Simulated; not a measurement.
**C₂H₃FSSi: one molecule under many settings**

How do the results and run time of C₂H₃FSSi respond when the settings are drawn wide?

Program: an electronic-structure code, Gaussian basis. Level of theory: the settings change from run to run. These are calculated values, not measurements.

## Step 1: The geometry

The structure was relaxed beforehand with PBE0-D4 in a triple-zeta def2 set.

SMILES `FC1=C(S)[SiH2]1`, 8 atoms, charge 0, spin multiplicity 1.

Atoms are counted from 1 here; the program's logs count them from 0.

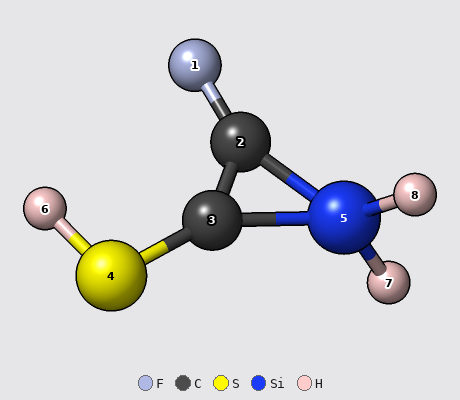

The structure; fluorine light blue, carbon dark grey, sulfur yellow, silicon blue, hydrogen pink; atoms are numbered from 1 in the order of the file.

## Step 2: wB97M-V/x2c-TZVPPall

Contents of in.yaml:

```yaml
crystal:
  periodic: [false, false, false]
  atoms:
    - {symbol: F, position_ang: [1.510910, 1.594258, 0.025514]}
    - {symbol: C, position_ang: [0.798701, 0.479109, 0.022444]}
    - {symbol: C, position_ang: [-0.501895, 0.209497, -0.044749]}
    - {symbol: S, position_ang: [-2.043580, 0.954626, -0.161535]}
    - {symbol: Si, position_ang: [0.547405, -1.289822, 0.069284]}
    - {symbol: H, position_ang: [-1.624981, 2.233968, -0.181428]}
    - {symbol: H, position_ang: [0.774408, -2.161738, -1.109936]}
    - {symbol: H, position_ang: [0.631030, -2.076898, 1.324606]}
basis:
  gaussian: {orbitals: x2c-TZVPPall}
hamiltonian: {xc: {name: wB97M-V}}
output: {forces: true}
```

Command:

```bash
dft run in.yaml --threads 2 --pin off --events-out ev --progress --plain --max-ram 4352MiB
```

The log of the run, cut to the lines that bear on the results:

```text
Functional definition: wB97M-V
  name "wB97M-V"
  cite "Mardirossian & Head-Gordon, J. Chem. Phys. 144, 214110 (2016) doi:10.1063/1.4952647"
  cite "Becke, J. Chem. Phys. 107, 8554 (1997) doi:10.1063/1.475007"
  cite "Vydrov & Van Voorhis, J. Chem. Phys. 133, 244103 (2010) doi:10.1063/1.3521275"
  # Of w^i u^j: cxij and so on, Table III.
[...]
  gx(w, u) = 1 - cx + cx01*u + cx10*w
  gss(w, u) = css00 + css04*u^4 + css10*w + css20*w^2 + css43*w^4*u^3
  gos(w, u) = cos00 + cos10*w + (cos20 + cos21*u)*w^2 + (cos60 + cos61*u)*w^6
[...]
      + integral(e_c_pw_mod_opposite_spin*gos(b97_w_opposite, b97_u_opposite)) + vv10(b, c)
1287 factors; their error is unknown
265 factors; integrals over basis functions are off by at most 1.1e-5 eV
[...]
mean field -23599.44074189 eV, -867.2634509889 hartree, gradient 4.7e-5 eV, S^2 0.000000; 0 other end points of the search recorded, 0 dependent functions left out
[...]
reference -23599.44078735 eV, -867.2634526594 hartree; 27, 27 occupied and 192, 192 virtual orbitals, 1287 factors
Total energy: -23599.44078735 eV, -867.2634526594 hartree
Relativity: scalar
Atom 0 at     1.510910     1.594258     0.025514 Å, force     0.137823     0.311031    -0.002713 eV/Å
Atom 1 at     0.798701     0.479109     0.022444 Å, force    -0.280261    -0.368314    -0.003659 eV/Å
Atom 2 at    -0.501895     0.209497    -0.044749 Å, force     0.356261    -0.122648     0.025175 eV/Å
Atom 3 at    -2.043580     0.954626    -0.161535 Å, force    -0.180443     0.237974    -0.018877 eV/Å
Atom 4 at     0.547405    -1.289822     0.069284 Å, force     0.024445    -0.167142     0.007251 eV/Å
Atom 5 at    -1.624981     2.233968    -0.181428 Å, force    -0.021180    -0.107603     0.002485 eV/Å
Atom 6 at     0.774408    -2.161738    -1.109936 Å, force    -0.028182     0.114207     0.162392 eV/Å
Atom 7 at     0.631030    -2.076898     1.324606 Å, force    -0.008463     0.102495    -0.172053 eV/Å
Dipole moment:    -0.036563    -0.143452     0.002846 e Å
```

Run time: 16 s. Hardware: 2 threads of Arm Neoverse V1, shared host; peak memory 0.72 GiB.

Largest force 0.463 eV/Å, dipole 0.71 D.

## Step 3: r2SCANh/def2-mTZVPP

This run has atoms shaken by 0.03 Å, D3(BJ) with three-body dispersion, the search for lower states set to full.

Contents of in.yaml:

```yaml
crystal:
  periodic: [false, false, false]
  atoms:
    - {symbol: F, position_ang: [1.454620, 1.625163, 0.004701]}
    - {symbol: C, position_ang: [0.768535, 0.446354, 0.048168]}
    - {symbol: C, position_ang: [-0.451270, 0.224335, -0.065525]}
    - {symbol: S, position_ang: [-2.013500, 0.997837, -0.151129]}
    - {symbol: Si, position_ang: [0.515663, -1.301412, 0.068793]}
    - {symbol: H, position_ang: [-1.596281, 2.289279, -0.209996]}
    - {symbol: H, position_ang: [0.740692, -2.142827, -1.150309]}
    - {symbol: H, position_ang: [0.622386, -2.044450, 1.348342]}
basis:
  gaussian: {orbitals: def2-mTZVPP}
hamiltonian: {xc: {name: r2SCANh}, dispersion: d3bjatm}
scf: {lower_state_search: full}
output: {forces: true}
```

Same command.

The log of the run, cut to the lines that bear on the results:

```text
Functional definition: r2SCANh
  name "r2SCANh"
  cite "Bursch, Neugebauer, Ehlert & Grimme, J. Chem. Phys. 156, 134105 (2022) doi:10.1063/5.0086040"
  cite "Furness, Kaplan, Ning, Perdew & Sun, J. Phys. Chem. Lett. 11, 8208 (2020) doi:10.1021/acs.jpclett.0c02405"
  cite "Furness, Kaplan, Ning, Perdew & Sun, J. Phys. Chem. Lett. 11, 9248 (2020) doi:10.1021/acs.jpclett.0c03077"
  parent r2scan
[...]
1195 factors; integrals over basis functions are off by at most 1.2e-3 eV
[...]
mean field -23548.04382364 eV, -865.3746490813 hartree, gradient 1.9e-5 eV, S^2 0.000000; 0 other end points of the search recorded, 0 dependent functions left out
[...]
reference -23548.04383382 eV, -865.3746494554 hartree; 27, 27 occupied and 104, 104 virtual orbitals, 1195 factors
Total energy: -23548.10228392 eV, -865.3767974571 hartree
Atom 0 at     1.454620     1.625163     0.004701 Å, force    -0.046654    -0.792653     0.199123 eV/Å
Atom 1 at     0.768535     0.446354     0.048168 Å, force     5.658189     2.736291    -0.022716 eV/Å
Atom 2 at    -0.451270     0.224335    -0.065525 Å, force    -6.102351    -0.799143    -0.142318 eV/Å
Atom 3 at    -2.013500     0.997837    -0.151129 Å, force     0.155069     0.131996    -0.126301 eV/Å
Atom 4 at     0.515663    -1.301412     0.068793 Å, force     0.420600    -1.036204    -0.135904 eV/Å
Atom 5 at    -1.596281     2.289279    -0.209996 Å, force     0.026925    -0.275145     0.025735 eV/Å
Atom 6 at     0.740692    -2.142827    -1.150309 Å, force    -0.050679     0.100744     0.358574 eV/Å
Atom 7 at     0.622386    -2.044450     1.348342 Å, force    -0.061100    -0.065886    -0.156194 eV/Å
Dipole moment:    -0.053499    -0.222916     0.009048 e Å
```

Wall time 5.5 s (2 threads of Arm Neoverse V1, shared host); peak memory 0.29 GiB.

Largest force 6.285 eV/Å, dipole 1.10 D.

## Step 4: RPBE/cc-pVTZ-DK

This run has multiplicity 3, restricted open-shell orbitals, a grid of angular degree 47.

Contents of in.yaml:

```yaml
crystal:
  periodic: [false, false, false]
  atoms:
    - {symbol: F, position_ang: [1.510910, 1.594258, 0.025514]}
    - {symbol: C, position_ang: [0.798701, 0.479109, 0.022444]}
    - {symbol: C, position_ang: [-0.501895, 0.209497, -0.044749]}
    - {symbol: S, position_ang: [-2.043580, 0.954626, -0.161535]}
    - {symbol: Si, position_ang: [0.547405, -1.289822, 0.069284]}
    - {symbol: H, position_ang: [-1.624981, 2.233968, -0.181428]}
    - {symbol: H, position_ang: [0.774408, -2.161738, -1.109936]}
    - {symbol: H, position_ang: [0.631030, -2.076898, 1.324606]}
basis:
  gaussian: {orbitals: cc-pVTZ-DK, final_grid: {core_spheres: 20, valence_spheres: 16, degree: 47}}
magnetization: {spin_polarized: false, initial_magnetization: 2}
hamiltonian: {xc: {name: RPBE}}
```

Same command.

The log of the run, cut to the lines that bear on the results:

```text
Functional definition: RPBE
  name "RPBE"
  cite "Hammer, Hansen & Nørskov, Phys. Rev. B 59, 7413 (1999) doi:10.1103/PhysRevB.59.7413"
  cite "Perdew, Burke & Ernzerhof, Phys. Rev. Lett. 77, 3865 (1996) doi:10.1103/PhysRevLett.77.3865"
[...]
1195 factors; their error is unknown
[...]
mean field -23596.28012909 eV, -867.1473006111 hartree, gradient 2.8e-6 eV, S^2 2.000000; 20 other end points of the search recorded, 0 dependent functions left out
reference -23596.28016721 eV, -867.1473020117 hartree; 28, 26 occupied and 172, 174 virtual orbitals, 1195 factors
Total energy: -23596.28016721 eV, -867.1473020117 hartree
Relativity: scalar
```

Run time: 82 s. Hardware: 2 threads of Arm Neoverse V1, shared host; peak memory 0.68 GiB.

## Step 5: SPW92/6-31G

This run has charge +1, multiplicity 2, coordinates scaled by 1.25, high accuracy.

Contents of in.yaml:

```yaml
crystal:
  periodic: [false, false, false]
  atoms:
    - {symbol: F, position_ang: [1.888638, 1.992823, 0.031892]}
    - {symbol: C, position_ang: [0.998377, 0.598886, 0.028055]}
    - {symbol: C, position_ang: [-0.627369, 0.261871, -0.055936]}
    - {symbol: S, position_ang: [-2.554475, 1.193282, -0.201919]}
    - {symbol: Si, position_ang: [0.684256, -1.612278, 0.086604]}
    - {symbol: H, position_ang: [-2.031227, 2.792460, -0.226785]}
    - {symbol: H, position_ang: [0.968011, -2.702173, -1.387420]}
    - {symbol: H, position_ang: [0.788788, -2.596122, 1.655758]}
basis:
  gaussian: {orbitals: 6-31G}
total_charge: 1
magnetization: {spin_polarized: true, initial_magnetization: 1}
hamiltonian: {xc: {name: SPW92}}
accuracy: high
output: {forces: true}
```

Launched as before.

The log of the run, cut to the lines that bear on the results:

```text
Functional definition: SPW92
  name "SPW92"
  cite "Dirac, Proc. Camb. Phil. Soc. 26, 376 (1930) doi:10.1017/S0305004100016108"
  cite "Slater, Phys. Rev. 81, 385 (1951) doi:10.1103/PhysRev.81.385"
  cite "Perdew & Wang, Phys. Rev. B 45, 13244 (1992) doi:10.1103/PhysRevB.45.13244"
[...]
1399 factors; integrals over basis functions are off by at most 5.8e-9 eV
[...]
mean field -23425.56332341 eV, -860.8735737183 hartree, gradient 3.8e-8 eV, S^2 0.753387; 3 other end points of the search recorded, 0 dependent functions left out
[...]
reference -23425.56332677 eV, -860.8735738417 hartree; 27, 26 occupied and 32, 33 virtual orbitals, 1399 factors
Total energy: -23425.56332677 eV, -860.8735738417 hartree
Atom 0 at     1.888638     1.992823     0.031892 Å, force    -3.002950    -4.597735    -0.016576 eV/Å
Atom 1 at     0.998377     0.598886     0.028055 Å, force    -2.814506     1.546306    -0.219655 eV/Å
Atom 2 at    -0.627369     0.261871    -0.055936 Å, force     3.369432     1.218670     0.155853 eV/Å
Atom 3 at    -2.554475     1.193282    -0.201919 Å, force     4.008891     1.114519     0.197395 eV/Å
Atom 4 at     0.684256    -1.612278     0.086604 Å, force    -0.289538     0.156973    -0.022513 eV/Å
Atom 5 at    -2.031227     2.792460    -0.226785 Å, force    -0.736465    -2.740619     0.052050 eV/Å
Atom 6 at     0.968011    -2.702173    -1.387420 Å, force    -0.387558     1.722026     1.966415 eV/Å
Atom 7 at     0.788788    -2.596122     1.655758 Å, force    -0.147305     1.579860    -2.112970 eV/Å
Dipole moment:    -0.227760    -0.683548     0.010412 e Å
```

It took 4.1 s on 2 threads of Arm Neoverse V1, shared host.

Largest force 5.492 eV/Å, ⟨S²⟩ 0.753.

[end of part 1 of 2]
